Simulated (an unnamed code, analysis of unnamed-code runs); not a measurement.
# H_i (6-fold void) in AlH3 (R-3c), charge 0, part 2 of 2

How does the lattice of AlH3 (R-3c) respond to H_i (6-fold void) at charge 0, and which states lie at the filling edge? The model is a cell of 64 host atoms with 1 H put in.

unnamed code; plane-wave PAW DFT, r2SCAN; relaxation and single points of a defect supercell.

So far: The structure; Geometry, r2SCAN.

### 2. Geometry, r2SCAN (continued)

Level of this step: plane-wave PAW DFT, r2SCAN; relaxation of all atoms of a defect supercell; PAW set soft_1 (unnamed code).

Relaxation path (22 of 24):

| step | energy less that of the first step (eV) | largest force component (eV/Å) |
| --- | --- | --- |
| 1 | 0.0000 | 1.0608 |
| 2 | -0.6279 | 0.3448 |
| 3 | -0.7666 | 0.2065 |
| 4 | -0.8141 | 0.0972 |
| 5 | -0.8259 | 0.0413 |
| 6 | -0.8280 | 0.0368 |
| 8 | -0.8936 | 0.5740 |
| 9 | -1.0202 | 0.6915 |
| 10 | -0.9231 | 3.4909 |
| 11 | -1.1454 | 0.5544 |
| 12 | -1.3327 | 0.9759 |
| 13 | -1.4179 | 2.0406 |
| 14 | -1.4124 | 1.7351 |
| 15 | -1.5269 | 0.1926 |
| 16 | -1.5577 | 0.1998 |
| 17 | -1.5860 | 0.9611 |
| 19 | -1.6866 | 0.3466 |
| 20 | -1.7283 | 0.2188 |
| 21 | -1.7276 | 0.0891 |
| 22 | -1.7311 | 0.0155 |
| 23 | -1.7315 | 0.0108 |
| 24 | -1.7316 | 0.0020 |

Relaxation steps 10, 14, 21 were tried and not accepted.

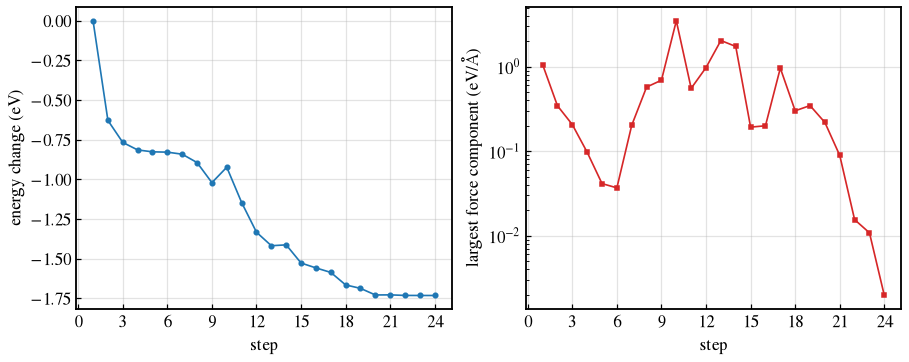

Energy and largest force along the relaxation.

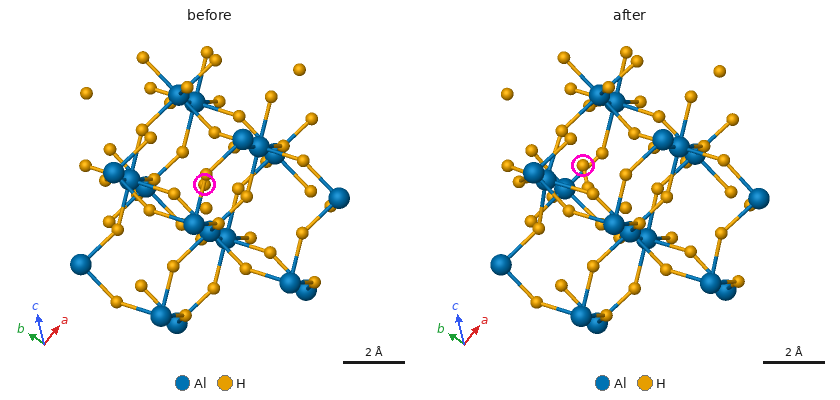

Before and after: the atoms that start within 5 Å of the centre. H65, which moves most, is ringed if it is among them. Bonds to atoms that aren't drawn are left out.

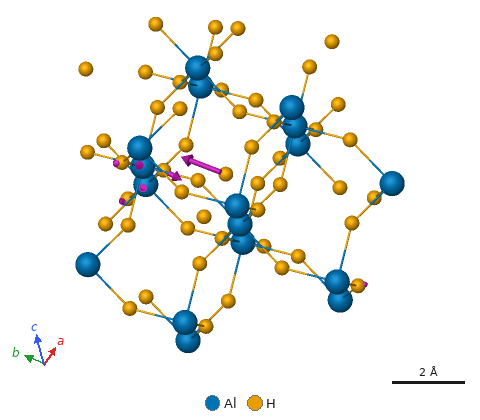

Displacements in the relaxation from the typed sites near the centre, scaled, the mean shift taken out; the longest in the cell stands for 1.70 Å. Bonds to atoms that aren't drawn are left out.

The atoms that moved most (Å, from the sites as typed, ahead of the random displacement, the mean shift of all atoms taken out):

| atom | dx | dy | dz | length |
| --- | --- | --- | --- | --- |
| H65 | -1.255 | -0.201 | 1.126 | 1.698 |
| H37 | 0.395 | 0.201 | -0.340 | 0.559 |
| Al33 | -0.075 | -0.241 | -0.193 | 0.318 |
| Al18 | -0.075 | 0.241 | 0.168 | 0.303 |
| H40 | -0.180 | -0.134 | -0.116 | 0.253 |
| H32 | -0.180 | 0.134 | 0.091 | 0.242 |
| H29 | 0.150 | 0.000 | -0.012 | 0.151 |
| H7 | 0.007 | -0.081 | -0.060 | 0.101 |

The largest force component ends at 0.0020 eV/Å, within the tolerance of 0.01 eV/Å. The energy fell by 1.73 eV, counted from the randomly displaced start.

Neighbours of H65 at the end:

| atom | distance (Å) |
| --- | --- |
| H37 | 0.769 |
| H8 | 1.994 |
| Al18 | 2.174 |
| H3 | 2.202 |
| Al33 | 2.242 |
| H39 | 2.246 |
| H52 | 2.386 |
| H22 | 2.431 |

Among the atoms that came to bonding distance: H65–H37 0.77 Å (from 1.84).

### 3. Levels and charges at this geometry

Defect states can disperse in a cell of this size, so the energy is taken again at a 2×2×2 shifted mesh, on the relaxed structure. This run also reports how far each state near the gap is spread, and the spin density at the nuclei.

The sampling is now a 2×2×2 shifted mesh.

Contents of q0_M1.point/input.yaml:

```yaml
crystal:
  checkpoint: "../q0_M1.relax_smeared.run"
  host: checkpoint
basis:
  ecutwfc: 500
  xc_grid: 2
hamiltonian:
  xc: r2scan
  pseudopotentials: { kind: paw, paw: { folder: soft_1 } }
kpoints:
  mp_grid: { grid: [2, 2, 2], shift: [0.5, 0.5, 0.5] }
magnetization:
  spin_polarized: true
  initial_magnetization: 1
  spin_locking: { lock_magnetization: hard }
scf:
  occupations: { method: fermi_dirac, width: 0.01 }
  max_iter: 100
output:
  forces: true
  eigenvalues: true
  charged_corrections:
    epsilon: [5.03, 5.03, 5.22]
    static_epsilon: [11.55, 11.55, 14.49]
    defect_position: [0.090567, 0.090567, 0.090567]
  eigenstates: { localisation: true }
  populations: true
  efg: {}
  band_densities: [{ bands: [v1, v1] }, { bands: [c1, c1] }]
  write_density: true
  write_potential: true
  volumetric_format: npy
checkpoint:
  read: "../q0_M1.relax_smeared.run"
  write: "../q0_M1.point.run"
  compress: false
  write_wavefunctions: false
  write_every: 100000
```

Command:

```bash
$ dft run input.yaml --threads 4 --pin off --max-ram 7536MiB --backend cpu --events-out ev --progress --plain --runs-dir out
```

Numbers of over 12 decimals in the logs are rounded to 6 here.

What it wrote:

```text
[...]
crystal.checkpoint: the structure is that of <dir>, a `relax` run, at its step 24: its result, under r2scan at a charge of 0 e; 65 atoms read, 0 with a starting moment; crystal.structure_sha256 for this input is
[...]
Crystal: 65 atoms, lattice volume = 533.133 Å³
Basis set: ecut = 500 eV, 13517 PW (Γ), exchange–correlation on 144×144×144 points (8 copies of the dense FFT grid, shifted against one another)
Bands: 114, of which v1, the nominal top of the filled ones, is band 49 counted from 1 (48 counted from 0)
Symmetry: 1 space group operations
[...]
k-points: 4 of 8 (time reversal used)
[...]
Stability of the state it starts from, as read at its close in the collinear treatment: not read, because the mixer in use, unlike msr1, does not test its closes by its own steps (another_mixer); its run was given moments
Starting moments: Σ|m| = 1 μB on 65 of 65 sites; this step starts from the density that it was given
[...]
SCF iter   9: F=-9429.820652 eV  HF=-9429.820652 eV  |F-HF|=8.70e-9  |Δ(HF+E_count)|=   2.13e-8  Δρ=9.30e-7 (↑9.06e-7 ↓9.30e-7)  dr2=9.70e-9  dr2_τ=1.99e-10  dr2_m=3.84e-11  M=1.000 μB ∫|m|=1.075 μB  ethr=2.24e-11  ⟨swp⟩=6.9  Hψ=2947  notcnv=0
SCF 1 converged in 9 iterations: F = -9429.820652 eV  dr2 = 9.70e-9
[...]
this state was not tested for a lower state beside it, because the mixer in use, unlike msr1, does not test its closes by its own steps (another_mixer; see scf.mixing.algorithm and scf.lower_state_search)
SCF converged after 9 iterations
Magnetization: 1.0000 μB (49.0000 up, 48.0000 down)
Absolute magnetization: 1.0748 μB (∫|ρ↑−ρ↓|, with the PAW one-centre terms)
[...]
Per-site moments (μB) at R_I (Å): [(0.012756, 0.704114), (0.012758, 0.704116), (0.00217242, 0.702459), [... 62 left out ...]
Free energy (F): -9429.820652 eV
[...]
Internal energy: -9429.820652 eV  (E = F + TS)
E sigma→0 (E₀):  -9429.820652 eV
Entropy (-TS):   -0.000000 eV (-0.000 meV/atom)
Fermi energy:    4.780595 (↑ 5.072534, ↓ 2.797024) eV
[...]
--- Forces (eV/Å), atoms counted from 1 ---
  atom   1  Al    -0.01154878     0.01077288    -0.00580963
  atom   2  Al    -0.01144781    -0.01150573     0.00596200
  [... 6 atoms left out ...]
  atom   9  Al    -0.01708611    -0.01182915     0.00773498
  [... 5 atoms left out ...]
  atom  15  H      0.03067794     0.05224277     0.00306849
  atom  16  H      0.06758626     0.00699351    -0.01142336
  atom  17  Al    -0.00447126     0.00821386    -0.00287868
  [... 1 atom left out ...]
  atom  19  H     -0.01731661    -0.06074217     0.00909488
  [... 2 atoms left out ...]
  atom  22  H      0.03064005    -0.05187318    -0.00326472
  [... 13 atoms left out ...]
  atom  36  H     -0.01269448     0.05108350    -0.00424564
  atom  37  H     -0.04306477    -0.05726511     0.07256927
  [... 27 atoms left out ...]
  atom  65  H     -0.04261497     0.05725666    -0.07261524
  max |Σ_I F_I| component: 1.13e-4 eV/Å
--- PAW observables at the nuclei: V_zz in 10²¹ V/m², potentials from the cell's mean, atoms counted from 1 ---
  [... 2 lines on atoms farther from the defect left out ...]
  atom   2  Al V_zz =    +0.649562   η = 0.8249   by run symmetry: allowed
            electrostatic potential = -1223.258924 V   contact ρ = 10109.088245 e/Å³   contact ρ_s (e/Å³): all electrons +1.892392, valence +1.868994
  [... 12 lines on atoms farther from the defect left out ...]
  atom   9  Al V_zz =    -0.682871   η = 0.7009   by run symmetry: allowed
[...]
atom  15  H  V_zz =    +1.242866   η = 0.1871   by run symmetry: allowed
[...]
atom  16  H  V_zz =    +1.118510   η = 0.1771   by run symmetry: allowed
[...]
atom  17  Al V_zz =    +0.198441   η = 0.9038   by run symmetry: allowed
[...]
atom  19  H  V_zz =    +1.264788   η = 0.1477   by run symmetry: allowed
[...]
atom  22  H  V_zz =    +1.243136   η = 0.1869   by run symmetry: allowed
[...]
atom  36  H  V_zz =    +1.239536   η = 0.0981   by run symmetry: allowed
[...]
atom  37  H  V_zz =    +2.537393   η = 0.1027   by run symmetry: allowed
[...]
atom  65  H  V_zz =    +2.537128   η = 0.1028   by run symmetry: allowed
[...]
--- Band table (eV; the first three rows and the last of 8) ---
[...]
[... further k-points left out ...]
--- Löwdin populations: 65 sites ---
  site symbol       q [e]    m [muB]
     0     Al      2.2456     0.0705
     1     Al      2.2455     0.0706
  [... 6 atoms left out ...]
     8     Al      2.2456     0.0643
  [... 5 atoms left out ...]
    14      H      1.2505    -0.0015
    15      H      1.2482    -0.0021
    16     Al      2.2348     0.0645
  [... 1 atom left out ...]
    18      H      1.2458    -0.0018
  [... 2 atoms left out ...]
    21      H      1.2506    -0.0015
  [... 13 atoms left out ...]
    35      H      1.2460    -0.0028
    36      H      0.9312     0.0040
  [... 27 atoms left out ...]
    64      H      0.9312     0.0040
  spilling = 0.009235 (of n_electrons = 97.000000)
--- Band densities, each state counted as filled ---
  window                                       electrons  max residual (eV)  cut levels
  bands: [v1, v1]                    1.000000 + 1.000000             5.8e-5           0
  bands: [c1, c1]                    1.000000 + 1.000000             8.3e-5           0
```

It took 79 s on 4 threads of Arm Neoverse V1, shared host; peak memory 2.2 GiB; 4.9 min of CPU time.

Reading the cycles: dr2 is the Hartree energy of the density residual (eV), the measure of convergence; HF is the Harris–Foulkes estimate of the energy, which meets the free energy F at convergence.

Under r2SCAN at a 2×2×2 shifted mesh the largest force component on this structure is 0.07 eV/Å.

From eigenstates.tsv, first k-point; energies on the run's zero. The participation number counts the atoms that a state is spread over, of 65; bands count from 0.

| spin | band | energy (eV) | occupation | participation | largest share on | share |
| --- | --- | --- | --- | --- | --- | --- |
| down | 42 | 0.292 | 1.00 | 39.9 | H8 | 0.06 |
| down | 43 | 0.334 | 1.00 | 46.0 | H31 | 0.04 |
| down | 44 | 0.711 | 1.00 | 31.8 | H36 | 0.05 |
| down | 45 | 0.825 | 1.00 | 32.1 | H56 | 0.05 |
| down | 46 | 0.837 | 1.00 | 24.1 | H24 | 0.08 |
| down | 47 | 0.895 | 1.00 | 38.0 | H4 | 0.04 |
| down | 48 | 4.619 | 0.00 | 49.9 | Al18 | 0.03 |
| down | 49 | 5.303 | 0.00 | 60.8 | Al57 | 0.03 |
| down | 50 | 5.509 | 0.00 | 59.5 | Al9 | 0.03 |
| down | 51 | 5.535 | 0.00 | 60.1 | Al18 | 0.03 |
| down | 52 | 6.017 | 0.00 | 58.5 | Al49 | 0.03 |
| up | 43 | 0.304 | 1.00 | 46.3 | H31 | 0.04 |
| up | 44 | 0.690 | 1.00 | 32.1 | H38 | 0.05 |
| up | 45 | 0.803 | 1.00 | 32.1 | H56 | 0.05 |
| up | 46 | 0.815 | 1.00 | 24.2 | H24 | 0.08 |
| up | 47 | 0.874 | 1.00 | 38.1 | H4 | 0.04 |
| up | 48 | 4.439 | 1.00 | 49.7 | Al18 | 0.03 |
| up | 49 | 5.196 | 0.00 | 60.6 | Al57 | 0.03 |
| up | 50 | 5.404 | 0.00 | 60.3 | Al9 | 0.03 |
| up | 51 | 5.442 | 0.00 | 60.4 | Al18 | 0.03 |
| up | 52 | 5.922 | 0.00 | 58.1 | Al49 | 0.03 |
| up | 53 | 6.142 | 0.00 | 57.7 | Al1 | 0.03 |

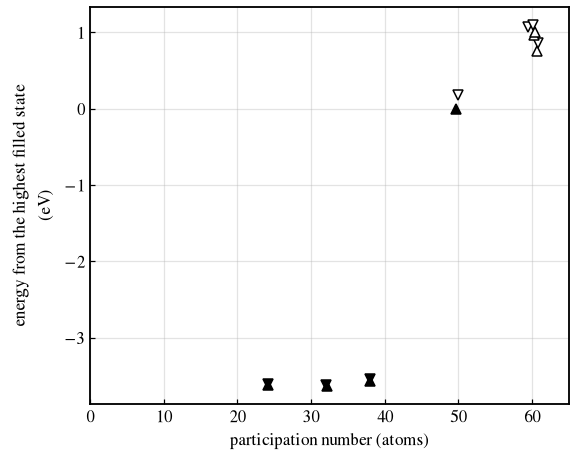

States next to the filling edge at the first k-point: energy against spread. Filled marks are occupied, open marks empty; triangles up and down are the spins.

Valence electrons by atom (Löwdin), nearest atoms first, with the excess over far atoms of the same element, which can also hold differences between inequivalent host sites (the log counts sites from 0):

| atom | distance from the centre (Å) | electrons | excess |
| --- | --- | --- | --- |
| H37 | 1.36 | 0.931 | -0.311 |
| H65 | 1.70 | 0.931 | -0.311 |
| H16 | 1.77 | 1.248 | 0.006 |
| H22 | 1.81 | 1.251 | 0.008 |
| H19 | 1.82 | 1.246 | 0.003 |
| H15 | 1.83 | 1.251 | 0.008 |
| H36 | 1.88 | 1.246 | 0.003 |
| Al2 | 2.16 | 2.245 | 0.010 |

The atoms' spheres hold 0.27 of the 1 μB, none over 0.02 μB.

Contact couplings A = (2/3) μ0 ge μB gN μN ρs / (2S h), for each element's most abundant magnetic isotope:

| atom | isotope | distance from the centre (Å) | contact spin density (e/Å³) | A (MHz) |
| --- | --- | --- | --- | --- |
| Al33 | 27Al | 2.77 | 1.95 | 336.1 |
| Al18 | 27Al | 3.38 | 1.95 | 336.1 |
| Al2 | 27Al | 2.16 | 1.89 | 326.9 |
| Al1 | 27Al | 3.75 | 1.89 | 326.8 |
| Al41 | 27Al | 4.83 | 1.80 | 310.2 |
| Al26 | 27Al | 4.92 | 1.80 | 310.1 |
| Al50 | 27Al | 4.92 | 1.76 | 303.8 |
| Al49 | 27Al | 4.83 | 1.76 | 303.8 |
| Al34 | 27Al | 3.13 | 1.71 | 294.8 |
| Al17 | 27Al | 2.58 | 1.71 | 294.8 |

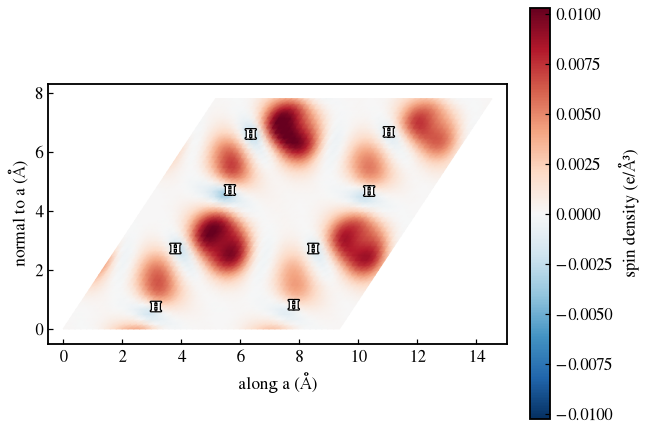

Spin density in the ac plane at fractional y = 0.091, through the centre, with atoms of H within 0.45 Å of it.

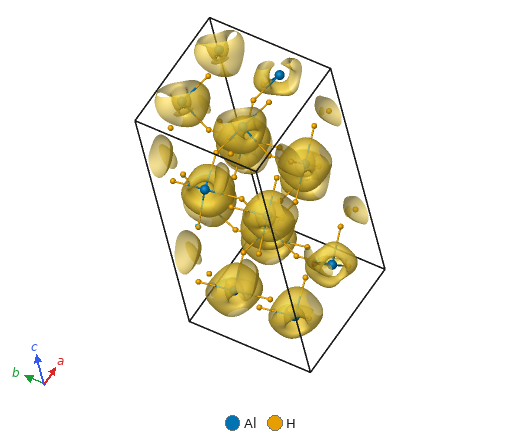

Surfaces of spin density = ±0.0053 e/Å³, which hold about 50 % of the integral of its size. The two colours are the two signs. Bonds to atoms that aren't drawn are left out.

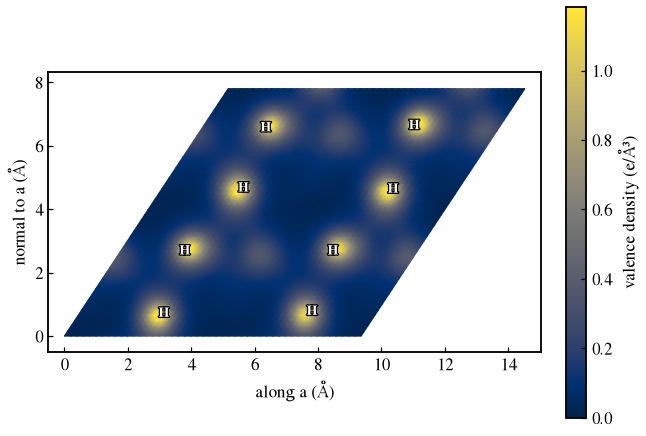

Valence density in the ac plane at fractional y = 0.091, through the centre, with atoms of H within 0.45 Å of it. It is the smooth field of the valence electrons, not physical close to the nuclei.

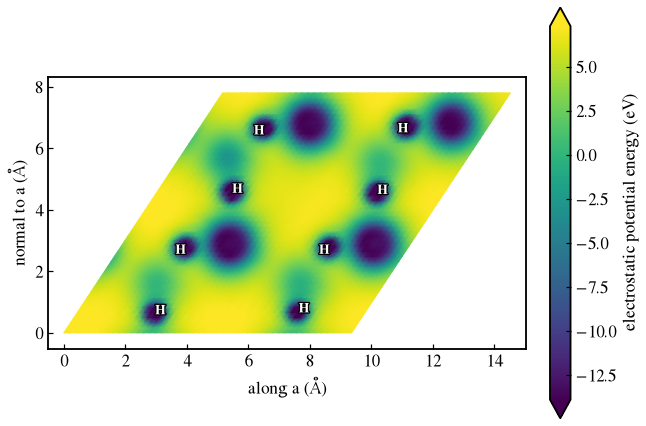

Electrostatic potential energy in the ac plane at fractional y = 0.091, through the centre, with atoms of H within 0.45 Å of it. With pseudopotentials it is smooth inside the atoms' cores, unlike the true potential.

From the caveats of place-levels on the r2SCAN run of this state at a 2×2×2 shifted mesh, each cut to its opening words:

- charge 0 (1 μB): a band-filling correction moves a carrier to the host's band edge, which changes its energy by -0.652 eV
- charge 0 (1 μB): its sublattices stand up to 0.0119 Å off the host's, which by the two runs' forces adds about -0.01 eV to its energy against the host's, and moves the band [...]
- charge 0 (1 μB): its moments are held at its close (magnetization.spin_locking), by a field of 0.161 eV a Bohr magneton, and its energy and levels are of the state that this [...]
- charge 0 (1 μB): flagged: stability check not made

### 4. Results

```json
{"charge": "0", "total moment": "1.00 μB, locked in the input", "energy gained in the first finished relaxation of this state as set up": "1.73 eV, from the start as set up", "largest displacement from the places given at the start": "1.70 Å", "neighbours of H65": "H 0.77, H 1.99, Al 2.17, H 2.20, Al 2.24, H 2.25 Å", "states at the filling edge": "highest filled above lowest empty"}
```

In words: At charge 0 the cell relaxes by 1.73 eV from its start (a figure that depends in part on that start) in its first finished relaxation; after the last one (r2SCAN) atoms stand up to 1.70 Å from the places given at the start. place-levels (r2SCAN) holds charge 0 at 1 μB, and puts (+1/0) at 3.08 eV (with band filling) above the valence top, with a gap of 3.05 eV. The energy fell by 1.732 eV from the randomly displaced start; against the sites as typed, H65 ends farthest off, by 1.70 Å, once the mean shift is taken out. H65 ends 1.70 Å from where it was put, so the defect's name tells the start alone. Under r2SCAN at a 2×2×2 shifted mesh, the highest filled level lies above the lowest empty one, over k-points or spin channels, under a smearing of 0.01 eV. Under r2SCAN at a 2×2×2 shifted mesh, the place-levels run that reads this state adds a band-filling term of -0.65 eV, which it does where it finds carriers beyond a band edge of the host. Under r2SCAN the spin or a carrier reads as spread out; as far as it is, those hyperfine couplings shrink as the cell grows and aren't those of a centre alone. Limits: the images are only 8.9 Å apart; r2SCAN makes the gap too small and tends to spread out bound carriers.

[Logs are printed without paths, hosts, clocks, repeated set-up lines and the standing remarks that a program may print on its own settings, such as how far it seeks lower states.]

[Hosts, paths, dates, database ids (printed as entryN), source tags and the programs' standing remarks are cut or masked in the printed files.]

[A defect's name tells the site on which it was built; relaxed atoms can leave that site.]

[For some hosts the program warned that the k-mesh of the response run may be too coarse for force constants and the static dielectric constant; such warnings are not shown here.]
